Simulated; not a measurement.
System: ZnO.

The calculation's input:

```
crystal:
  lattice:
    - [3.24930799999, 0.0, 0.0]
    - [-1.624654, 2.81398327271, 0.0]
    - [0.0, 0.0, 5.205709]
  atoms:
    - { symbol: Zn, position: [0.333333333333, 0.666666666667, 0.5] }
    - { symbol: Zn, position: [0.666666666667, 0.333333333333, 0.0] }
    - { symbol: O, position: [0.666666666667, 0.333333333333, 0.37901] }
    - { symbol: O, position: [0.333333333333, 0.666666666667, 0.87901] }
kpoints:
  mp_grid: { grid: [10, 10, 6] }
scf:
  occupations: { method: fermi_dirac, width: 0.1 }
hamiltonian:
  xc: pbesol
  pseudopotentials: { kind: paw }
relax:
  f_tol: 0.002
  max_steps: 80
  cell: {}
output:
  forces: true
  stress: true
  write_density: true
  write_potential: true
  elf: true
  volumetric_format: npy
```

Command:

```sh
dft run input.yaml --threads 2 --pin off --max-ram 5120MiB --backend cpu --events-out ev --progress --plain --runs-dir out
```

Below, planes, directions and counts refer to the conventional cell (a = 3.23 Å, b = 3.23 Å, c = 5.21 Å, α = 90.00°, β = 90.00°, γ = 120.00°).

The fields are those of the relaxed geometry.

Space group P6₃mc.

Theory: DFT, PBEsol, PAW with the program's default frozen-core files, scalar-relativistic; relaxation of cell and atoms.

What will maps of the valence pseudo-density and electron localisation function show?

Zn–O (1.97 Å): ρ is about 0.61 e/Å³ halfway; the ELF peaks at about 0.85 in the valence shell of O, 0.6 Å from its nucleus, and is about 0.25 at the midpoint; no shared electron pair shows on this line.

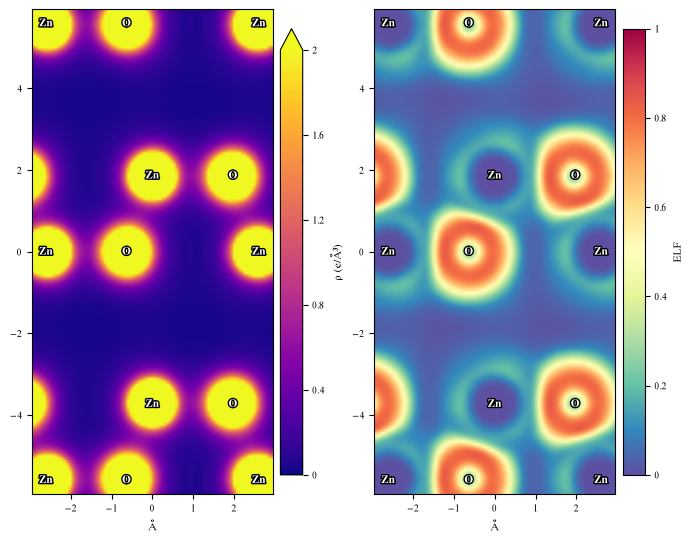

Computed valence pseudo-density and electron localisation function on the (110) plane of the conventional cell, in this order. 

In a PAW calculation such maps are meaningful between the atoms, not at the nuclei.

The PBEsol relaxation behind this (4 atoms in its input) took 20 s of wall time on 2 threads of Arm Neoverse V1, with a peak memory of 0.38 GiB. The host was shared with other jobs. The program was a development build.
